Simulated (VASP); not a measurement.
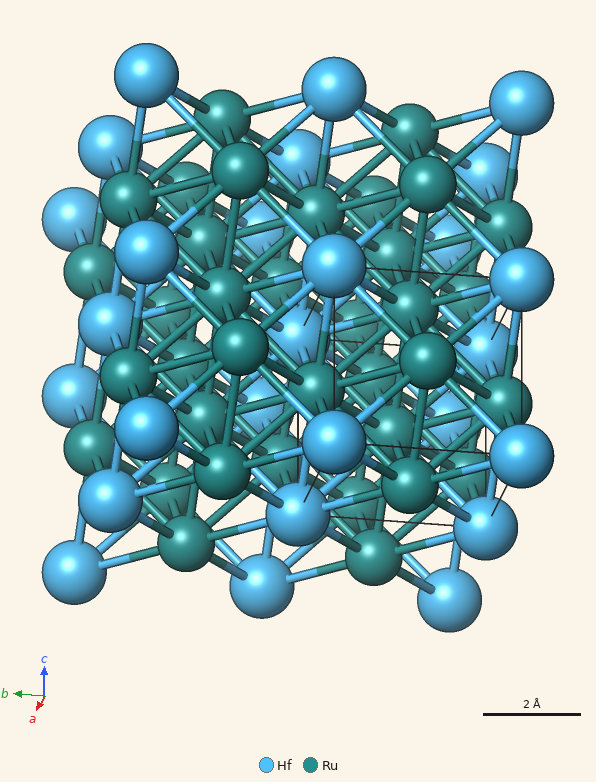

The structure as given in the input (ball-and-stick view of the cell of the calculation, repeated 2 × 2 × 2, seen at an oblique angle). Near neighbours in the crystal (not all of them lie inside the picture): Hf has 12 Ru at 2.80 Å; Ru has 4 Hf at 2.80 Å and 8 Ru at 2.80 Å.

# Band-structure run, with input and output: HfRu₃ (part 1 of 2)

- system: HfRu₃ (Pm-3m, 4 atoms in the cell)
- method: Kohn-Sham DFT of a periodic cell, r2SCAN with rVV10, VASP PAW PBE potentials, materialsproject, no spin polarisation (VASP 6.6.1)

The structure derives from a Materials Project entry. Some settings of this run were made unusual or wrong on purpose.

OSZICAR
```
N       E                     dE             d eps       ncg     rms          rms(c)
DAV:   1     0.463377660895E+03    0.46338E+03   -0.31633E+04  1368   0.167E+03
DAV:   2    -0.120741674721E+03   -0.58412E+03   -0.56951E+03  1476   0.512E+02
DAV:   3    -0.139730120253E+03   -0.18988E+02   -0.18236E+02  1538   0.912E+01
DAV:   4    -0.140070147374E+03   -0.34003E+00   -0.33943E+00  1548   0.109E+01
DAV:   5    -0.140079124633E+03   -0.89773E-02   -0.89842E-02  1764   0.161E+00    0.763E+01
DAV:   6    -0.122950101774E+03    0.17129E+02   -0.24640E+01  1370   0.377E+01    0.277E+01
DAV:   7    -0.120187679798E+03    0.27624E+01   -0.58131E+00  1592   0.160E+01    0.183E+01
DAV:   8    -0.121608447801E+03   -0.14208E+01   -0.15574E+00  1522   0.729E+00    0.122E+01
DAV:   9    -0.121161686772E+03    0.44676E+00   -0.18640E+00  1422   0.739E+00    0.117E+01
DAV:  10    -0.121517767995E+03   -0.35608E+00   -0.12275E+00  1402   0.579E+00    0.381E+00
DAV:  11    -0.121591425947E+03   -0.73658E-01   -0.32288E-02  1480   0.117E+00    0.203E+00
DAV:  12    -0.121584663094E+03    0.67629E-02   -0.37156E-03  1662   0.391E-01    0.123E+00
DAV:  13    -0.121594939350E+03   -0.10276E-01   -0.11926E-02  1384   0.627E-01    0.618E-02
DAV:  14    -0.121596112965E+03   -0.11736E-02   -0.19115E-03  1380   0.249E-01    0.331E-01
DAV:  15    -0.121596197578E+03   -0.84614E-04   -0.71728E-05  1622   0.531E-02    0.208E-01
DAV:  16    -0.121596194738E+03    0.28404E-05   -0.43195E-05  1526   0.363E-02    0.131E-01
DAV:  17    -0.121596233368E+03   -0.38630E-04   -0.38184E-05  1422   0.458E-02    0.469E-02
DAV:  18    -0.121596232370E+03    0.99824E-06   -0.16360E-06  1012   0.902E-03
   1 F= -.12159623E+03 E0= -.12146178E+03  d E =-.403365E+00
       N       E                     dE             ncg
DAV:   1     0.768863723479E+03   -0.20836E+05     1368
DAV:   2    -0.106263565348E+05   -0.11395E+05     1512
DAV:   3    -0.109543978802E+05   -0.32804E+03     1520
DAV:   4    -0.109604086039E+05   -0.60107E+01     1630
DAV:   5    -0.109606062503E+05   -0.19765E+00     1768
DAV:   6    -0.109606111294E+05   -0.48791E-02     1728
DAV:   7    -0.109606112516E+05   -0.12222E-03     1798
DAV:   8    -0.109606112526E+05   -0.93430E-06     1062
       N       E                     dE             ncg
DAV:   1     0.108110002574E+04   -0.20605E+05     1360
DAV:   2    -0.105697885315E+05   -0.11651E+05     1496
DAV:   3    -0.109242737549E+05   -0.35449E+03     1540
DAV:   4    -0.109310181794E+05   -0.67444E+01     1692
DAV:   5    -0.109312483599E+05   -0.23018E+00     1694
DAV:   6    -0.109312568114E+05   -0.84515E-02     1786
DAV:   7    -0.109312569272E+05   -0.11585E-03     1740
DAV:   8    -0.109312569287E+05   -0.14547E-05     1196
DAV:   9    -0.109312569288E+05   -0.92463E-07      838
       N       E                     dE             ncg
DAV:   1     0.114829091353E+04   -0.34234E+05     1360
DAV:   2    -0.104778544656E+05   -0.11626E+05     1432
DAV:   3    -0.108411206358E+05   -0.36327E+03     1606
DAV:   4    -0.108493787827E+05   -0.82581E+01     1628
DAV:   5    -0.108496312495E+05   -0.25247E+00     1744
DAV:   6    -0.108496382946E+05   -0.70451E-02     1718
DAV:   7    -0.108496384371E+05   -0.14248E-03     1774
DAV:   8    -0.108496384393E+05   -0.22772E-05     1192
DAV:   9    -0.108496384394E+05   -0.76170E-07      840
```

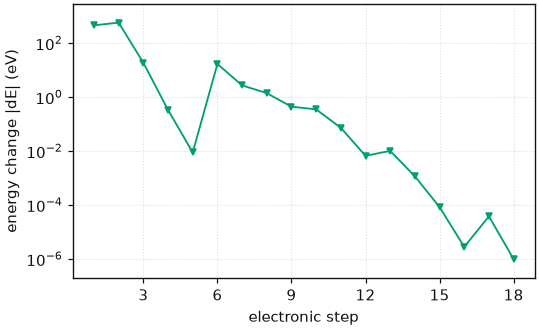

Convergence of the self-consistent field: energy change |dE| against the electronic step. It takes 18 electronic steps. The density is held fixed in the first few steps, and dE rises again when its update begins.

Parts of OUTCAR
```
BPARAM = 11.95
   EDIFF = 1E-6
   ENCUT = 520
   ISIF = 2
   ISMEAR = 1
   IVDW_NL = 2
   LASPH = T
   LREAL = F
   METAGGA = R2SCAN
   NELM = 69
   PREC = Accurate

 ion  position               nearest neighbor table
   1  0.000  0.000  0.000-   2 2.80   3 2.80   4 2.80   2 2.80   3 2.80   2 2.80   4 2.80   2 2.80
                             3 2.80   4 2.80   3 2.80   4 2.80
   2  0.000  0.500  0.500-   1 2.80   3 2.80   4 2.80   1 2.80   4 2.80   1 2.80   3 2.80   1 2.80
                             3 2.80   4 2.80   4 2.80   3 2.80
   3  0.500  0.000  0.500-   1 2.80   2 2.80   4 2.80   1 2.80   4 2.80   2 2.80   4 2.80   4 2.80
                             1 2.80   2 2.80   1 2.80   2 2.80
   4  0.500  0.500  0.000-   1 2.80   2 2.80   3 2.80   2 2.80   3 2.80   1 2.80   3 2.80   3 2.80
                             1 2.80   2 2.80   2 2.80   1 2.80

  LATTYP: Found a simple cubic cell.
 ALAT       =     3.9557730000

  Lattice vectors:

 A1 = (   3.9557730000,   0.0000000000,   0.0000000000)
 A2 = (   0.0000000000,   3.9557730000,   0.0000000000)
 A3 = (   0.0000000000,   0.0000000000,   3.9557730000)

Analysis of symmetry for initial positions (statically):
=====================================================================
 Subroutine PRICEL returns:
 Original cell was already a primitive cell.

 Routine SETGRP: Setting up the symmetry group for a
 simple cubic supercell.

 Subroutine GETGRP returns: Found 48 space group operations
 (whereof 48 operations were pure point group operations)
 out of a pool of 48 trial point group operations.

The static configuration has the point symmetry O_h .

Analysis of symmetry for dynamics (positions and initial velocities):
=====================================================================
 Subroutine PRICEL returns:
 Original cell was already a primitive cell.

 Routine SETGRP: Setting up the symmetry group for a
 simple cubic supercell.

 Subroutine GETGRP returns: Found 48 space group operations
 (whereof 48 operations were pure point group operations)
 out of a pool of 48 trial point group operations.

The dynamic configuration has the point symmetry O_h .

 Subroutine INISYM returns: Found 48 space group operations
 (whereof 48 operations are pure point group operations),
 and found     1 'primitive' translations

----------------------------------------------------------------------------------------

                                     Primitive cell

  volume of cell :      61.9005

  direct lattice vectors                    reciprocal lattice vectors
     3.955773000  0.000000000  0.000000000     0.252795092  0.000000000  0.000000000
     0.000000000  3.955773000  0.000000000     0.000000000  0.252795092  0.000000000
     0.000000000  0.000000000  3.955773000     0.000000000  0.000000000  0.252795092

  length of vectors
     3.955773000  3.955773000  3.955773000     0.252795092  0.252795092  0.252795092

  position of ions in fractional coordinates (direct lattice)
     0.000000000  0.000000000  0.000000000
     0.000000000  0.500000000  0.500000000
     0.500000000  0.000000000  0.500000000
     0.500000000  0.500000000  0.000000000

  ion indices of the primitive-cell ions
   primitive index   ion index
                 1           1
                 2           2
                 3           3
                 4           4

----------------------------------------------------------------------------------------

 KPOINTS: k-points

Automatic generation of k-mesh.
 Grid dimensions read from file:
 generate k-points for:    7    7    7

 Generating k-lattice:

  Cartesian coordinates                     Fractional coordinates (reciprocal lattice)
     0.036113585  0.000000000  0.000000000     0.142857143  0.000000000  0.000000000
     0.000000000  0.036113585  0.000000000     0.000000000  0.142857143  0.000000000
     0.000000000  0.000000000  0.036113585     0.000000000  0.000000000  0.142857143

  Length of vectors
     0.036113585  0.036113585  0.036113585

  Shift w.r.t. Gamma in fractional coordinates (k-lattice)
     0.000000000  0.000000000  0.000000000

 Subroutine IBZKPT returns following result:
 ===========================================

 Found     20 irreducible k-points:

 Following reciprocal coordinates:
            Coordinates               Weight
  0.000000  0.000000  0.000000      1.000000
  0.142857  0.000000  0.000000      6.000000
  0.285714  0.000000  0.000000      6.000000
  0.428571  0.000000  0.000000      6.000000
  0.142857  0.142857  0.000000     12.000000
  0.285714  0.142857  0.000000     24.000000
  0.428571  0.142857  0.000000     24.000000
  0.285714  0.285714  0.000000     12.000000
  0.428571  0.285714  0.000000     24.000000
  0.428571  0.428571  0.000000     12.000000
  0.142857  0.142857  0.142857      8.000000
  0.285714  0.142857  0.142857     24.000000
  0.428571  0.142857  0.142857     24.000000
  0.285714  0.285714  0.142857     24.000000
  0.428571  0.285714  0.142857     48.000000
  0.428571  0.428571  0.142857     24.000000
  0.285714  0.285714  0.285714      8.000000
  0.428571  0.285714  0.285714     24.000000
  0.428571  0.428571  0.285714     24.000000
  0.428571  0.428571  0.428571      8.000000
   k-points           NKPTS =     20   k-points in BZ     NKDIM =     20   number of bands    NBANDS=     34
   number of dos      NEDOS =    301   number of ions     NIONS =      4
   total plane-waves  NPLWV =  27000
   dimension x,y,z NGX =    30 NGY =   30 NGZ =   30
   dimension x,y,z NGXF=    60 NGYF=   60 NGZF=   60
   ions per type =               1   3
   NGX,Y,Z   is equivalent  to a cutoff of  12.61, 12.61, 12.61 a.u.
   NGXF,Y,Z  is equivalent  to a cutoff of  25.22, 25.22, 25.22 a.u.
 SYSTEM =  unknown system
   PREC   = accura    normal or accurate (medium, high low for compatibility)
   ISTART =      0    job   : 0-new  1-cont  2-samecut
   ICHARG =      2    charge: 1-file 2-atom 10-const
   ISPIN  =      1    spin polarized calculation?
   LNONCOLLINEAR =      F non collinear calculations
   LSORBIT =      F    spin-orbit coupling
   LASPH  =      T    aspherical Exc in radial PAW
   ENCUT  =  520.0 eV  38.22 Ry    6.18 a.u.   7.36  7.36  7.36*2*pi/ulx,y,z
   NELM   =     69;   NELMIN=  2; NELMDL= -5     # of ELM steps
   EDIFF  = 0.1E-05   stopping-criterion for ELM
   LREAL  =      F    real-space projection
   EDIFFG = 0.1E-04   stopping-criterion for IOM
   NSW    =      0    number of steps for IOM
   IBRION =     -1    ionic relax: 0-MD 1-quasi-New 2-CG
   NFREE  =      0    steps in history (QN), initial steepest desc. (CG)
   ISIF   =      2    stress and relaxation
   ISYM   =      2    0-nonsym 1-usesym 2-fastsym
   POTIM  = 0.5000    time-step for ionic-motion
   TEBEG  =    0.0;   TEEND  =   0.0 temperature during run
   PSTRESS=    0.0 pullay stress
   NELECT =      52.0000    total number of electrons
   NUPDOWN=      -1.0000    fix difference up-down
   EMIN   =  10.00;   EMAX   =-10.00  energy-range for DOS
   EFERMI =   0.00;   METHOD = LEGACY
   ISMEAR =     1;   SIGMA  =   2.00  broadening in eV -4-tet -1-fermi 0-gaus
   EFERMI_NEDOS =   21; number of points for ismear=-14 and -15
   IALGO  =     38    algorithm
   IMIX   =      4    mixing-type and parameters
     AMIX     =   0.40;   BMIX     =  1.00
     AMIX_MAG =   1.60;   BMIX_MAG =  1.00
  volume/ion in A,a.u.               =      15.48       104.43
  Fermi-wavevector in a.u.,A,eV,Ry     =   1.544702  2.919063 32.464901  2.386103
  Thomas-Fermi vector in A             =   2.650185
   LORBIT       =      0    0 simple, 1 ext, 2 COOP (PROOUT), +10 PAW based schemes
   METAGGA = R2SCAN    functional components
   LHFCALC =     F    Hartree Fock is set to
   AEXX    =    0.0000 exact exchange contribution
   IVDW_NL    =     2    kernel type
   BPARAM     =11.9500
   IVDW    =     0    specifies the selected vdW correction
   LEPSILON=     F    determine dielectric tensor
   LRPA    =     F    only Hartree local field effects (RPA)
 non-spin polarized calculation
 Methfessel and Paxton  Order N= 1 SIGMA  =   2.00
  energy-cutoff  :      520.00
  volume of cell :       61.90
 maximum number of plane-waves:      1743
 NGX is ok and might be reduce to    30
   NGX = 15   NGY = 15   NGZ = 15

 number of electron      51.9999966 magnetization

 Free energy of the ion-electron system (eV)
  ---------------------------------------------------
  ext. energy  EPLUGINS =         0.00000000
  ---------------------------------------------------
  free energy    TOTEN  =      -121.59623237 eV

  energy without entropy =     -121.19286757  energy(sigma->0) =     -121.46177744

 E-fermi :   9.6394     XC(G=0): -14.4229     alpha+bet :-17.4841

 val. band max:        9.4401302215   @ k =   0.4286   0.0000   0.0000
 cond. band min:       9.6832750412   @ k =   0.2857   0.2857   0.2857
 fundamental gap:      0.2431448197
 Fermi energy:         9.6394232010
```

Cost: the VASP run behind this (4 atoms in its input) needed 4.6 min (wall time) on one MPI rank of Intel Xeon Platinum 8488C (Sapphire Rapids). The command was `mpirun -np 1 vasp_std > vasp.out`. The host was shared, so the time is rough.
